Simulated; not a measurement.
# ZrSeS: properties of a relaxed candidate

The task, for ZrSeS: see whether it has a gap, which orbitals make up the states near it and how charge is shared, tighten the relaxation and compute its phonons.

Method: DFT PBE, scalar-relativistic, plane waves, PAW.

## (1) The structure to begin with

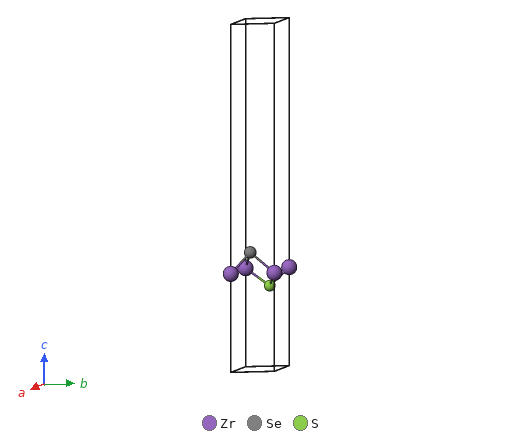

The starting structure, seen slightly off an axis (zirconium purple, selenium grey, sulfur green). Atoms on the faces are drawn again on the opposite ones.

Structure file:

```
Zr Se S
1.0
     3.74110    0.00000    0.00000
    -1.87055    3.23989    0.00000
     0.00000    0.00000   29.63202
Zr Se S
1 1 1
Direct
  0.00000 0.00000 0.28301
  0.66667 0.33333 0.33833
  0.33333 0.66667 0.23617
```

The cell was relaxed beforehand at this level, from a generated guess; it needn't be the stable form of this composition. At a tolerance of 0.02 Å it has layer group p3m1 (No. 69); it has 4.04 Å²/atom, an uncorrected energy of -1.46 eV/atom over the elements.

It is a sheet, periodic along a and b, with vacuum along c; volumes and pressures of the box carry no meaning, and space groups named for it are those of the box.

## (2) Electronic structure at the relaxed geometry

Input file input.yaml:

```yaml
crystal:
  lattice:
    - [3.7411018865, -3.25e-07, 0.0]
    - [-1.8705506618, 3.2398894344, 0.0]
    - [0.0, 0.0, 29.63202476]
  atoms:
    - { symbol: Zr, position: [0.0, 0.0, 0.2830144371] }
    - { symbol: Se, position: [0.6666666667, 0.3333333333, 0.3383293451] }
    - { symbol: S, position: [0.3333333333, 0.6666666667, 0.2361743985] }
  periodic: [true, true, false]
basis:
  ecutwfc: 420
kpoints:
  mp_grid: { grid: [12, 12, 1] }
  band_path:
    path:
      - [0.0, 0.0, 0.0]
      - [0.5, 0.0, 0.0]
      - [0.33333333, 0.33333333, 0.0]
      - [0.0, 0.0, 0.0]
    npoints: 14
hamiltonian:
  xc: pbe
scf:
  occupations: { method: gaussian, width: 0.02 }
  n_extra_bands: 7
output:
  forces: true
  stress: true
  eigenvalues: true
  populations: true
  dos: { projected: true, de: 0.02, nscf_kmesh: { grid: [18, 18, 1] } }
  bader: true
```

Run with:

```sh
> dft run input.yaml --threads 1 --pin off --max-ram 2048MiB --backend cpu --events-out ev --progress --plain --runs-dir out
```

Standard output:

```text
Warning: RAYON_NUM_THREADS=1 ignored (pool sized by the plan → 1); use --threads N
scf.n_extra_bands = 7 over 17 filled bands (N_el = 34.0): the run solves 24 bands
Engine: dft, aarch64-unknown-linux-gnu
Pseudopotentials: kind: paw
Pseudopotential: Zr, paw, valence charge 12, recommended cutoff 420 eV (normal), Zr.paw
Pseudopotential: Se, paw, valence charge 16, recommended cutoff 420 eV (normal), Se.paw
Pseudopotential: S, paw, valence charge 6, recommended cutoff 420 eV (normal), S.paw
Functional definition: PBE
  parameter kappa = 0.804
  parameter beta = 0.06672455060314922
  exchange = pbe_x(kappa = kappa, mu = beta*pi^2/3)
  correlation = pbe_c(beta = beta)
Crystal: 3 atoms, lattice volume = 359.163 Å³
Basis set: ecut = 420 eV, 7059 PW (Γ), exchange–correlation on 54×54×400 points (8 copies of the dense FFT grid, shifted against one another)
Bands: 24, of which v1, the nominal top of the filled ones, is band 17 counted from 1 (16 counted from 0)
Symmetry: 6 space group operations
Space group: P3m1 (ITA 156), of the structure as read, at distance tolerance 7.1e-5 Å
k-points: 19 of 144 (time reversal used)
Non-local potential: Zr, projectors of the file, l = 0: 3, l = 1: 2, l = 2: 2, l = 3: 2
Non-local potential: Se, projectors of the file, l = 0: 2, l = 1: 2, l = 2: 3, l = 3: 1
Non-local potential: S, projectors of the file, l = 0: 2, l = 1: 2, l = 2: 2
PAW form: soft (Blöchl's): semilocal exchange-correlation on the pseudo side does not see the compensation charge
PAW one-centre angular grid: Zr, 590 points (default); XC on 64 Gauss nodes
PAW one-centre angular grid: Se, 590 points (default); XC on 64 Gauss nodes
PAW one-centre angular grid: S, 110 points (default); XC on 64 Gauss nodes
Initial density: superposition of atomic densities (neutral atoms: chi_scale 0, normalization atom), corrected by the library's trained network
Initial wavefunctions: pseudopotential atomic-orbital guess
Functional: x = pbe(κ = 0.804, μ = 0.2195149727645171), c = pbe(β = 0.06672455060314922)
SCF iter   1: F=—  HF=-10559.360586 eV  |F-HF|=—  |Δ(HF+E_count)|=         —  Δρ=9.05e-4  dr2=1.65e-2  ethr=1.77e-3  ⟨swp⟩=12.5  Hψ=3367  notcnv=0  defer=5
preconditioner: auto → none  [insulator: Δε(μ)=0.746 eV  Ē_g=8.938 eV  σ=0.020 eV  W_gap=1.00  n_scr=16 (ndim 8)  ℏωp=7.8 eV  f_vac=0.772  D(μ)=0.00/eV (n_scr^D=0)  ε∞_Penn≈1.8]
SCF iter   2: F=—  HF=-10559.379477 eV  |F-HF|=—  |Δ(HF+E_count)|=   1.89e-2  Δρ=2.13e-3  dr2=1.97e-1  ethr=4.85e-5  ⟨swp⟩=5.1  Hψ=1261  notcnv=0  defer=35
SCF iter   3: F=—  HF=-10559.359448 eV  |F-HF|=—  |Δ(HF+E_count)|=   2.00e-2  Δρ=3.51e-4  dr2=1.36e-3  ethr=4.85e-5  ⟨swp⟩=4.0  Hψ=850  notcnv=0  defer=35
SCF iter   4: F=—  HF=-10559.359699 eV  |F-HF|=—  |Δ(HF+E_count)|=   2.50e-4  Δρ=1.97e-4  dr2=2.47e-4  ethr=4.01e-6  ⟨swp⟩=2.5  Hψ=775  notcnv=0  defer=35
SCF iter   5: F=—  HF=-10559.359956 eV  |F-HF|=—  |Δ(HF+E_count)|=   2.57e-4  Δρ=9.40e-5  dr2=8.91e-5  ethr=7.27e-7  ⟨swp⟩=3.0  Hψ=808  notcnv=0  defer=35
SCF iter   6: F=—  HF=-10559.359989 eV  |F-HF|=—  |Δ(HF+E_count)|=   3.28e-5  Δρ=3.08e-5  dr2=5.09e-6  ethr=2.62e-7  ⟨swp⟩=2.4  Hψ=604  notcnv=0  defer=35
SCF iter   7: F=—  HF=-10559.360006 eV  |F-HF|=—  |Δ(HF+E_count)|=   1.70e-5  Δρ=6.00e-6  dr2=1.78e-7  ethr=1.50e-8  ⟨swp⟩=3.4  Hψ=831  notcnv=0  defer=35
SCF iter   8: F=-10559.360006 eV  HF=-10559.360006 eV  |F-HF|=3.67e-9  |Δ(HF+E_count)|=   2.68e-7  Δρ=1.32e-6  dr2=3.58e-9  ethr=2.94e-10  ⟨swp⟩=19.3  Hψ=2919  notcnv=0
SCF 1 converged in 8 iterations: F = -10559.360006 eV  dr2 = 3.58e-9
NSCF: frozen V_eff on 43 k-points
NSCF: frozen V_eff on 37 k-points
SCF converged after 8 iterations
Free energy (F): -10559.360006 eV
Harris-Foulkes:  -10559.360006 eV  (|F-HF|=3.67e-9)
Internal energy: -10559.360006 eV  (E = F + TS)
E sigma→0 (E₀):  -10559.360006 eV
Fermi energy:    -5.499932 eV
--- Per-component energies (eV) ---
  E_band       = -1004.021173
  E_kinetic    = 557.381744
  E_local      = -54818.872781  (includes V_loc(G=0)·N_el)
  E_nonlocal   = -489.742800
  E_hartree    = 26994.580939
  E_xc         = -363.552341
  E_vxc        = -377.129270  (∫ρ·V_xc dr)
  E_paw        = -5464.567279  (= ΣΔE_a)
  E_vpaw       = 135.178618  (= ΣTr[D̂ρ^β])
  E_aug_tail   = -0.000570  (compensation charges beyond the density's cutoff)
  E_ewald      = 23025.413082
  E_smearing   = -0.000000  (= −TS)
  E_closure    = 0.000000  (closes the sum)
  Σ components = -10559.360006   (vs F -10559.360006, Δ=0.00e0)
--- Forces (eV/Å), atoms counted from 1 ---
  atom   1  Zr     0.00000000     0.00000000     0.00069618
  atom   2  Se     0.00000000    -0.00000000    -0.00069069
  atom   3  S     -0.00000000     0.00000000     0.00001006
  max |Σ_I F_I| component: 1.55e-5 eV/Å
--- 2D stress c σ (N/m, compression-positive) ---
       -0.000822      -0.000000       0.000000
        0.000000      -0.000822       0.000000
        0.000000       0.000000       0.000000
  P = ½ c Tr σ = -0.0008 N/m
--- Band table (eV; the first three rows and the last of 19) ---
  k-point 0: bands = ["-55.1742", "-52.4002", "-52.4002", "-52.3918", "-52.3918", "-52.3865", "-33.2167", "-33.0964", "-33.0964", "-18.6545", "-17.6569", "-9.8634", "-8.7036", "-8.7036", "-6.9804", "-5.8678", "-5.8678", "-4.6049", "-4.6049", "-3.8047", "-1.1434 (-1.1434°)", "-1.1434 (-1.1434°)", "-1.0456", "-0.3743"]
  k-point 1: bands = ["-55.1733", "-52.4001", "-52.4001", "-52.3918", "-52.3918", "-52.3864", "-33.2135", "-33.1108", "-33.0995", "-18.5903", "-17.6597", "-9.7796", "-8.8585", "-8.6688", "-6.8420", "-6.3756", "-6.0969", "-4.5270", "-4.3398", "-3.6714", "-1.5504 (-1.5504°)", "-1.1949 (-1.1949°)", "-0.8089", "-0.2440"]
  k-point 2: bands = ["-55.1708", "-52.4000", "-52.4000", "-52.3918", "-52.3918", "-52.3864", "-33.2049", "-33.1499", "-33.1079", "-18.4119", "-17.6657", "-9.5557", "-9.1329", "-8.5853", "-7.3936", "-6.5622", "-6.4755", "-4.6044", "-3.8717", "-3.4045", "-1.9532", "-1.2690 (-1.2690°)", "-0.2814", "0.1007"]
  k-point 18: bands = ["-55.1589", "-52.3997", "-52.3990", "-52.3920", "-52.3915", "-52.3860", "-33.2459", "-33.2367", "-33.1626", "-17.6654", "-17.4625", "-9.5058", "-9.2633", "-9.1514", "-8.0277", "-7.8241", "-7.7580", "-3.8937", "-3.3818", "-3.1044", "-1.3058", "-1.0100", "1.8827", "2.2233"]
  ° read free of the cell's end (the report's vacuum.weakly_bound_levels)
--- Löwdin populations: 3 sites ---
  site symbol       q [e]
     0     Zr     11.2144
     1     Se     16.2978
     2      S      6.3532
  spilling = 0.003960 (of n_electrons = 34.000000)
--- Bader charges: 3 sites ---
  site symbol  charge [e]  shift [e]
     0     Zr      1.9995     0.0010
     1     Se     -0.9326     0.0004
     2      S     -1.0668     0.0006
  estimated error of the sums over rays = 7.2e-4 e
```

It took 93 s on 1 thread of Arm Neoverse V1, shared host; peak memory 0.61 GiB.

Site by site:

```csv
atom,Löwdin electrons,Bader charge (e),Bader volume (Å³)
Zr1,11.21,+2.00,13.3
Se2,16.30,-0.93,34.4
S3,6.35,-1.07,31.2
```

From bands.tsv, the levels nearest the gap at the path's corners, in eV from the valence-band top:

| point | band 14 | band 15 | band 16 | band 17 | band 18 | band 19 | band 20 | band 21 |
| --- | --- | --- | --- | --- | --- | --- | --- | --- |
| Γ | -2.84 | -1.11 | 0.00 | 0.00 | 1.26 | 1.26 | 2.06 | 4.73 |
| M | -2.67 | -2.51 | -1.44 | -1.01 | 0.74 | 2.83 | 3.11 | 5.00 |
| K | -3.28 | -2.16 | -1.96 | -1.89 | 1.97 | 2.49 | 2.76 | 4.56 |
| Γ | -2.84 | -1.11 | 0.00 | 0.00 | 1.26 | 1.26 | 2.06 | 4.73 |

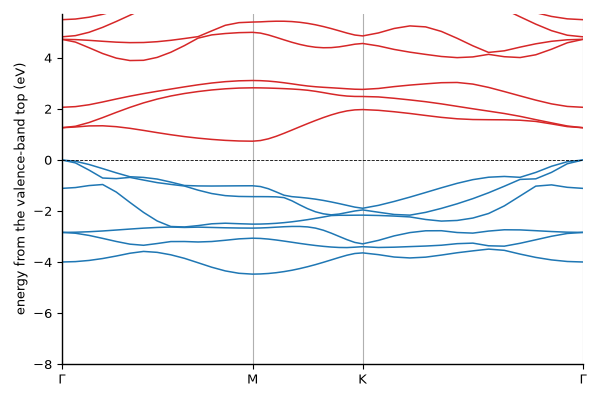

Bands along the path; filled bands blue, empty bands red. Deeper bands lie below the window drawn.

Counts of states by energy window (eV from the valence-band top), total and by projection:

| from | to | total | Zr 4d | Se 4p | S 3p |
| --- | --- | --- | --- | --- | --- |
| -4 | -3 | 3.39 | 0.73 | 0.91 | 1.47 |
| -3 | -2 | 3.94 | 1.06 | 1.04 | 1.69 |
| -2 | -1 | 2.77 | 0.34 | 1.60 | 0.72 |
| -1 | 0 | 1.27 | 0.12 | 0.73 | 0.38 |
| 0 | 1 | 0.34 | 0.24 | 0.03 | 0.04 |
| 1 | 2 | 2.00 | 1.54 | 0.19 | 0.18 |
| 2 | 3 | 3.24 | 2.54 | 0.35 | 0.24 |
| 3 | 4 | 0.63 | 0.47 | 0.05 | 0.05 |
| 4 | 5 | 2.86 | 1.52 | 0.43 | 0.48 |

The solved bands begin to run out at 5.5 eV, so nothing above is shown.

Below -4 eV lie 23 or so more states.

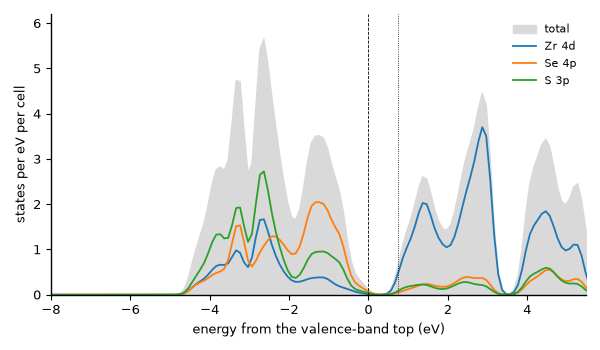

Total and projected density of states, smoothed over about 0.40 eV. The dotted line marks the lowest empty level found on the path.

(Part 1 of 2 ends here.)
